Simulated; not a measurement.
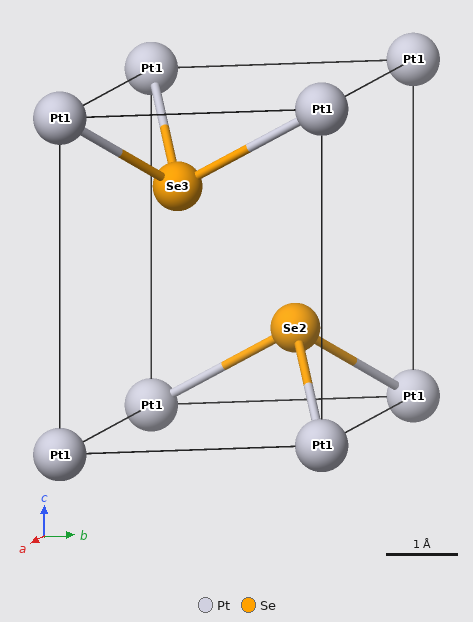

Figure 1. The structure as given in the input (ball-and-stick view of the cell of the calculation, seen slightly off an axis; atoms are numbered from 1 in the order of the input). An atom can appear more than once, as a periodic image.

Single-point calculation, with input and output: PtSe2

PtSe2 (3 atoms in the cell), computed with DFT, PBEsol, PAW with the program's default frozen-core files, fully relativistic files with spin-orbit coupling; levels and slopes on a fine mesh.

The structure derives from an entry of the Crystallography Open Database. It belongs to a series of runs on one base structure; here: spin-orbit coupling on, PAW files. Figures and captions count atoms from 1; the log counts them from 0 in places.

### Log
```
Engine: dft, x86_64-unknown-linux-gnu
Pseudopotentials: kind: paw_fr
Pseudopotential: Pt, paw_fr, valence charge 18, recommended cutoff 420 eV (normal), Pt.paw#standard-fr
Pseudopotential: Se, paw_fr, valence charge 16, recommended cutoff 420 eV (normal), Se.paw#standard-fr
Functional definition: PBEsol
  exchange = pbesol_x
  correlation = pbesol_c
non-collinear run that drives no moment, with spin-orbit: no starting moment large enough to seed its density (crystal.atoms[].spin), no starting occupations that ask for one, no magnetisation constraint and no magnetic field, so the semilocal B_xc is pinned to zero
Crystal: 3 atoms, lattice volume = 59.546 Å³
Basis set: ecut = 420 eV, 1169 PW (Γ), exchange–correlation on 54×54×72 points (8 copies of the dense FFT grid, shifted against one another)
Bands: 60, of which v1, the nominal top of the filled ones, is band 50 counted from 1 (49 counted from 0)
Symmetry: 12 space group operations + 12 with time reversal
Magnetic group: BNS 164.86 (UNI 1316), of the structure as read, at distance tolerance 3.9e-5 Å
k-points: 72 of 600
Projection manifold: j_resolved (fully-relativistic pseudo-atomic orbitals)
Non-local potential: Pt, projectors of the file, l = 0: 3, l = 1: 4, l = 2: 4, l = 3: 2
Non-local potential: Se, projectors of the file, l = 0: 2, l = 1: 4, l = 2: 6, l = 3: 2
PAW form: soft (Blöchl's): semilocal exchange-correlation on the pseudo side does not see the compensation charge
PAW frozen core: Pt, regenerated for the run's functional, and the local potential with it (the file was generated under x = pbe(κ = 0.804, μ = 0.2195149727645171), c = pbe(β = 0.06672455060314922))
PAW frozen core: Se, regenerated for the run's functional, and the local potential with it (the file was generated under x = pbe(κ = 0.804, μ = 0.2195149727645171), c = pbe(β = 0.06672455060314922))
PAW one-centre angular grid: Pt, 590 points (default); XC on 64 Gauss nodes
PAW one-centre angular grid: Se, 590 points (default); XC on 96 Gauss nodes
Initial density: superposition of atomic densities (chi_scale 0.1, normalization cell, long waves kept (reshape's long-wave potential 0.01 eV rms))
Initial wavefunctions: pseudopotential atomic-orbital guess
Functional: x = pbesol(κ = 0.804, μ = 0.12345679012345678), c = pbesol(β = 0.046)
SCF iter   1: F=—  HF=-23267.939760 eV  |F-HF|=—  |Δ(HF+E_count)|=         —  Δρ=5.23e-2  dr2=7.81e-1  dr2_m=0.00e0 (ungated)  ethr=3.10e-3  |M|=0.00e0 ∫|m|=0.00e0 μB  |m|>n=0.0e0 m-floor=0.0e0 τ_xc=0.0e0  β_m=0.30  ⟨swp⟩=6.7  Hψ=9365  notcnv=0  defer=50
preconditioner: auto → Kerker (q_TF=auto, 2.650 Å⁻¹)  [metal: Δε(μ)=0.131 eV  Ē_g=10.079 eV  σ=0.100 eV  W_gap=0.30  n_scr=22 (ndim 8)  ℏωp=22.6 eV  f_vac=0.009  D(μ)=0.61/eV (n_scr^D=2)]
spin=Noncollinear: Kerker preconditioning applied to the charge; magnetization (m_x, m_y, m_z) channels mix plain (no charge-response kernel on spin).
SCF iter   2: F=—  HF=-23267.833305 eV  |F-HF|=—  |Δ(HF+E_count)|=   1.06e-1  Δρ=3.60e-2  dr2=3.65e-1  dr2_m=0.00e0 (ungated)  ethr=1.56e-3  |M|=0.00e0 ∫|m|=0.00e0 μB  |m|>n=0.0e0 m-floor=0.0e0 τ_xc=0.0e0  β_m=0.58  ⟨swp⟩=2.0  Hψ=2750  notcnv=0  defer=144
SCF iter   3: F=—  HF=-23267.743952 eV  |F-HF|=—  |Δ(HF+E_count)|=   8.94e-2  Δρ=9.23e-3  dr2=4.81e-2  dr2_m=0.00e0 (ungated)  ethr=7.31e-4  |M|=0.00e0 ∫|m|=0.00e0 μB  |m|>n=0.0e0 m-floor=0.0e0 τ_xc=0.0e0  β_m=0.77  ⟨swp⟩=2.5  Hψ=3004  notcnv=0  defer=144
SCF iter   4: F=—  HF=-23267.732153 eV  |F-HF|=—  |Δ(HF+E_count)|=   1.18e-2  Δρ=1.69e-3  dr2=4.18e-3  dr2_m=0.00e0 (ungated)  ethr=9.61e-5  |M|=0.00e0 ∫|m|=0.00e0 μB  |m|>n=0.0e0 m-floor=0.0e0 τ_xc=0.0e0  β_m=0.76  ⟨swp⟩=2.5  Hψ=3421  notcnv=0  defer=144
SCF iter   5: F=—  HF=-23267.731410 eV  |F-HF|=—  |Δ(HF+E_count)|=   7.43e-4  Δρ=9.78e-4  dr2=1.10e-3  dr2_m=0.00e0 (ungated)  ethr=8.37e-6  |M|=0.00e0 ∫|m|=0.00e0 μB  |m|>n=0.0e0 m-floor=0.0e0 τ_xc=0.0e0  β_m=0.84  ⟨swp⟩=2.0  Hψ=3584  notcnv=0  defer=144
SCF iter   6: F=—  HF=-23267.731258 eV  |F-HF|=—  |Δ(HF+E_count)|=   1.51e-4  Δρ=3.77e-4  dr2=1.09e-4  dr2_m=0.00e0 (ungated)  ethr=2.21e-6  |M|=0.00e0 ∫|m|=0.00e0 μB  |m|>n=0.0e0 m-floor=0.0e0 τ_xc=0.0e0  β_m=0.92  ⟨swp⟩=2.0  Hψ=2745  notcnv=0  defer=144
SCF iter   7: F=—  HF=-23267.731244 eV  |F-HF|=—  |Δ(HF+E_count)|=   1.39e-5  Δρ=1.06e-4  dr2=1.00e-5  dr2_m=0.00e0 (ungated)  ethr=2.17e-7  |M|=0.00e0 ∫|m|=0.00e0 μB  |m|>n=0.0e0 m-floor=0.0e0 τ_xc=0.0e0  β_m=0.96  ⟨swp⟩=2.0  Hψ=2736  notcnv=0  defer=144
SCF iter   8: F=—  HF=-23267.731246 eV  |F-HF|=—  |Δ(HF+E_count)|=   1.77e-6  Δρ=2.86e-5  dr2=8.45e-7  dr2_m=0.00e0 (ungated)  ethr=2.01e-8  |M|=0.00e0 ∫|m|=0.00e0 μB  |m|>n=0.0e0 m-floor=0.0e0 τ_xc=0.0e0  β_m=0.98  ⟨swp⟩=2.0  Hψ=2830  notcnv=0  defer=144
SCF iter   9: F=—  HF=-23267.731245 eV  |F-HF|=—  |Δ(HF+E_count)|=   8.09e-7  Δρ=8.70e-6  dr2=7.61e-8  dr2_m=0.00e0 (ungated)  ethr=1.69e-9  |M|=0.00e0 ∫|m|=0.00e0 μB  |m|>n=0.0e0 m-floor=0.0e0 τ_xc=0.0e0  β_m=0.99  ⟨swp⟩=2.0  Hψ=2668  notcnv=0  defer=144
SCF iter  10: F=—  HF=-23267.731245 eV  |F-HF|=—  |Δ(HF+E_count)|=   2.72e-8  Δρ=2.46e-6  dr2=3.71e-9  dr2_m=0.00e0 (ungated)  ethr=1.52e-10  |M|=0.00e0 ∫|m|=0.00e0 μB  |m|>n=0.0e0 m-floor=0.0e0 τ_xc=0.0e0  β_m=0.99  ⟨swp⟩=2.0  Hψ=2757  notcnv=0  defer=144
SCF iter  11: F=—  HF=-23267.731245 eV  |F-HF|=—  |Δ(HF+E_count)|=   2.04e-9  Δρ=7.10e-7  dr2=2.80e-10  dr2_m=0.00e0 (ungated)  ethr=7.43e-12  |M|=0.00e0 ∫|m|=0.00e0 μB  |m|>n=0.0e0 m-floor=0.0e0 τ_xc=0.0e0  β_m=1.00  ⟨swp⟩=2.0  Hψ=2883  notcnv=0  defer=144
SCF iter  12: F=—  HF=-23267.731245 eV  |F-HF|=—  |Δ(HF+E_count)|=  8.73e-11  Δρ=2.07e-7  dr2=2.38e-11  dr2_m=0.00e0 (ungated)  ethr=1.00e-12  |M|=0.00e0 ∫|m|=0.00e0 μB  |m|>n=0.0e0 m-floor=0.0e0 τ_xc=0.0e0  β_m=1.00  ⟨swp⟩=2.0  Hψ=2647  notcnv=0  defer=144
SCF iter  13: F=-23267.731245 eV  HF=-23267.731245 eV  |F-HF|=3.64e-12  |Δ(HF+E_count)|=    0.00e0  Δρ=4.98e-8  dr2=1.91e-12  dr2_m=0.00e0 (ungated)  ethr=1.00e-12  |M|=0.00e0 ∫|m|=0.00e0 μB  |m|>n=0.0e0 m-floor=0.0e0 τ_xc=0.0e0  ⟨swp⟩=10.1  Hψ=10392  notcnv=0
SCF 1 converged in 13 iterations: F = -23267.731245 eV  dr2 = 1.91e-12
  greatest PAW one-centre occupation: 1.000 electrons in one spin orbital (limit 2), on the Pt atom at site 0 (counted from 0), in its partial waves of l = 0
```

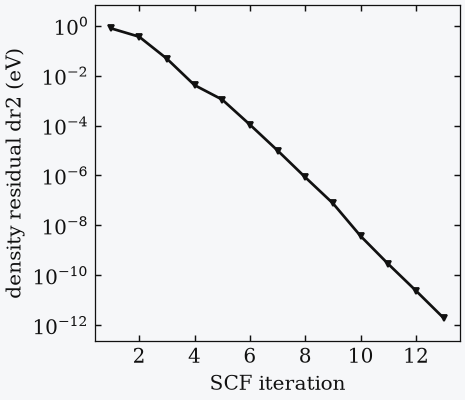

Figure 2. Convergence of the self-consistent field: density residual dr2 against the SCF iteration. The residual falls at every step.

```
NSCF: frozen V_eff on 131 k-points
SCF converged after 13 iterations
Magnetization: |M| = 0.0000 μB,  M = (+0.0000, +0.0000, +0.0000) μB
Absolute magnetization: 0.0000 μB (∫|m|)
  site 0: m = (+0.0000, +0.0000, +0.0000) μB, |m| = 0.0000 μB  (R = 1.04 Å)
  site 1: m = (+0.0000, +0.0000, +0.0000) μB, |m| = 0.0000 μB  (R = 1.04 Å)
  site 2: m = (+0.0000, +0.0000, +0.0000) μB, |m| = 0.0000 μB  (R = 1.04 Å)
Free energy (F): -23267.731245 eV
Harris-Foulkes:  -23267.731245 eV  (|F-HF|=3.64e-12)
Internal energy: -23267.706680 eV  (E = F + TS)
E sigma→0 (E₀):  -23267.718963 eV
Entropy (-TS):   -0.024565 eV (-8.188 meV/atom)
Fermi energy:    13.499828 eV
--- Per-component energies (eV) ---
  E_band       = -952.749197
  E_kinetic    = 874.432301
  E_local      = -6539.178446  (includes V_loc(G=0)·N_el)
  E_nonlocal   = -991.845068
  E_hartree    = 3028.750597
  E_xc         = -467.486616
  E_vxc        = -499.355462  (∫ρ·V_xc dr)
  E_paw        = -13080.185161  (= ΣΔE_a)
  E_vpaw       = 145.697301  (= ΣTr[D̂ρ^β])
  E_aug_tail   = -0.001069  (compensation charges beyond the density's cutoff)
  E_ewald      = -6094.509842
  E_core_change = 2.316623  (= ΣΔE_core)
  E_smearing   = -0.024565  (= −TS)
  E_closure    = -0.000000  (closes the sum)
  Σ components = -23267.731245   (vs F -23267.731245, Δ=0.00e0)
--- Forces (eV/Å), atoms counted from 1 ---
  atom   1  Pt     0.00000000     0.00000000     0.00000000
  atom   2  Se     0.00000000    -0.00000000     0.00813275
  atom   3  Se    -0.00000000     0.00000000    -0.00813275
  max |Σ_I F_I| component: 1.73e-18 eV/Å
--- Stress (GPa, compression-positive) ---
       -0.023954       0.000000       0.000000
        0.000000      -0.023954       0.000000
        0.000000       0.000000       0.224870
  P = ⅓ Tr σ = 0.0590 GPa (0.590 kbar)
--- Band table (eV; the first three rows and the last of 72) ---
  k-point 0: bands = ["-85.7842", "-85.7842", "-51.1436", "-51.1436", "-36.1636", "-36.1636", "-36.0892", "-36.0892", "-35.5956", "-35.5956", "-35.5844", "-35.5844", "-35.5795", "-35.5795", "-35.5740", "-35.5740", "-34.7034", "-34.7034", "-34.7004", "-34.7004", "-34.6955", "-34.6955", "-34.6880", "-34.6880", "-34.6865", "-34.6865", "-34.6858", "-34.6858", "-2.2235", "-2.2235", "0.8582", "0.8582", "6.2783", "6.2783", "6.8902", "6.8902", "7.2030", "7.2030", "9.4130", "9.4130", "9.7225", "9.7225", "11.1479", "11.1479", "12.1456", "12.1456", "12.7007", "12.7007", "14.2660", "14.2660", "14.6397", "14.6397", "14.7691", "14.7691", "16.7056", "16.7056", "17.5501", "17.5501", "20.3133", "20.3133"]
  k-point 1: bands = ["-85.7842", "-85.7842", "-51.1436", "-51.1436", "-36.1636", "-36.1636", "-36.0892", "-36.0892", "-35.5955", "-35.5955", "-35.5841", "-35.5841", "-35.5796", "-35.5796", "-35.5743", "-35.5743", "-34.7033", "-34.7033", "-34.7005", "-34.7005", "-34.6950", "-34.6950", "-34.6879", "-34.6879", "-34.6866", "-34.6866", "-34.6862", "-34.6862", "-2.0947", "-2.0947", "0.5356", "0.5356", "6.7006", "6.7006", "6.9090", "6.9090", "7.2305", "7.2305", "9.4202", "9.4202", "9.7058", "9.7058", "11.1123", "11.1123", "11.9866", "11.9866", "12.4958", "12.4958", "13.5149", "13.5149", "14.9537", "14.9537", "15.0344", "15.0344", "16.9892", "16.9892", "18.2611", "18.2611", "20.1830", "20.1830"]
  k-point 2: bands = ["-85.7842", "-85.7842", "-51.1436", "-51.1436", "-36.1636", "-36.1636", "-36.0892", "-36.0892", "-35.5952", "-35.5952", "-35.5834", "-35.5834", "-35.5799", "-35.5799", "-35.5749", "-35.5749", "-34.7032", "-34.7032", "-34.7007", "-34.7007", "-34.6939", "-34.6939", "-34.6876", "-34.6876", "-34.6873", "-34.6873", "-34.6868", "-34.6868", "-1.7345", "-1.7345", "-0.1534", "-0.1534", "6.9476", "6.9476", "7.2298", "7.2298", "7.6871", "7.6871", "9.4688", "9.4688", "9.6748", "9.6748", "10.9038", "10.9038", "11.7221", "11.7221", "12.1741", "12.1741", "12.3394", "12.3394", "15.5351", "15.5351", "15.5804", "15.5804", "17.6896", "17.6896", "19.3699", "19.3699", "19.8474", "19.8474"]
  k-point 71: bands = ["-85.7840", "-85.7840", "-51.1450", "-51.1450", "-36.1641", "-36.1641", "-36.0931", "-36.0931", "-35.5946", "-35.5946", "-35.5883", "-35.5883", "-35.5811", "-35.5811", "-35.5764", "-35.5764", "-34.7018", "-34.7018", "-34.7010", "-34.7010", "-34.6935", "-34.6935", "-34.6919", "-34.6919", "-34.6864", "-34.6864", "-34.6853", "-34.6853", "-0.1939", "-0.1939", "-0.0871", "-0.0871", "6.7483", "6.7483", "6.9135", "6.9135", "7.6716", "7.6716", "8.6369", "8.6369", "8.9218", "8.9218", "9.4448", "9.4448", "10.0920", "10.0920", "10.9648", "10.9648", "11.2917", "11.2917", "15.6523", "15.6523", "15.7718", "15.7718", "19.8107", "19.8107", "20.4176", "20.4176", "21.1157", "21.1157"]
--- Fermi surface from the table of eigenstates, both spin states counted (twice the sheets' area in a run without spin) ---
  How far the three rows differ hints at the mesh's error and does not bound it.
  reading                E - E_F (eV)   area (Å⁻²)  resistivity times mean free path along x, y, z (Ω·m²), under one mean free path over the surface
  by tetrahedra                0.1229        6.547  4.8722e-15  4.8722e-15  4.3114e-15
  by the states' slopes        0.0163       11.841  2.4047e-15  2.4047e-15  3.0279e-15
  on every second point        0.1587        2.157  1.4973e-14  1.4973e-14  1.2801e-14
```

This output came from the following input.

### Input file
```yaml
crystal:
  lattice:
    - [3.76203534073, 0.0, 0.0]
    - [-1.88101767037, 3.25801817501, 0.0]
    - [0.0, 0.0, 4.8581769163]
  atoms:
    - { symbol: Pt, position: [0.0, 0.0, 0.0] }
    - { symbol: Se, position: [0.333333333333, 0.666666666667, 0.260737998107] }
    - { symbol: Se, position: [0.666666666667, 0.333333333333, 0.739262001893] }
kpoints:
  mp_grid: { grid: [10, 10, 6] }
scf:
  occupations: { method: fermi_dirac, width: 0.1 }
hamiltonian:
  xc: pbesol
  pseudopotentials: { kind: paw_fr }
magnetization:
  noncollinear: true
  spin_orbit: true
output:
  forces: true
  stress: true
  eigenvalues: true
  eigenstates:
    nscf_kmesh: { grid: [12, 12, 8] }
    de_dk: true
    e_range: [-14, 14]
checkpoint:
  write: ck
  write_wavefunctions: false
```

Launch command:
```bash
dft run input.yaml --threads 2 --pin off --max-ram 6144MiB --backend cpu --events-out ev --progress --plain --runs-dir out
```

### Summary

| quantity | value |
| --- | --- |
| outcome | converged |
| space group (tolerance 0.01 Å) | P-3m1 (164) |
| electrons treated | 50 |
| free energy | −23267.7312 eV |
| Fermi energy | 13.500 eV |
| net moment of the cell | 0.00 μB |
| integrated absolute moment | 0.00 μB |
| pressure | 0.06 GPa |
| largest force (length of the vector) | 0.008 eV/Å |
| hardware | 2 threads of AMD EPYC (Zen 5), 32 GiB of memory available, shared host |
| wall time | 28 s (CPU time 55 s) |
| peak memory | 0.83 GiB |
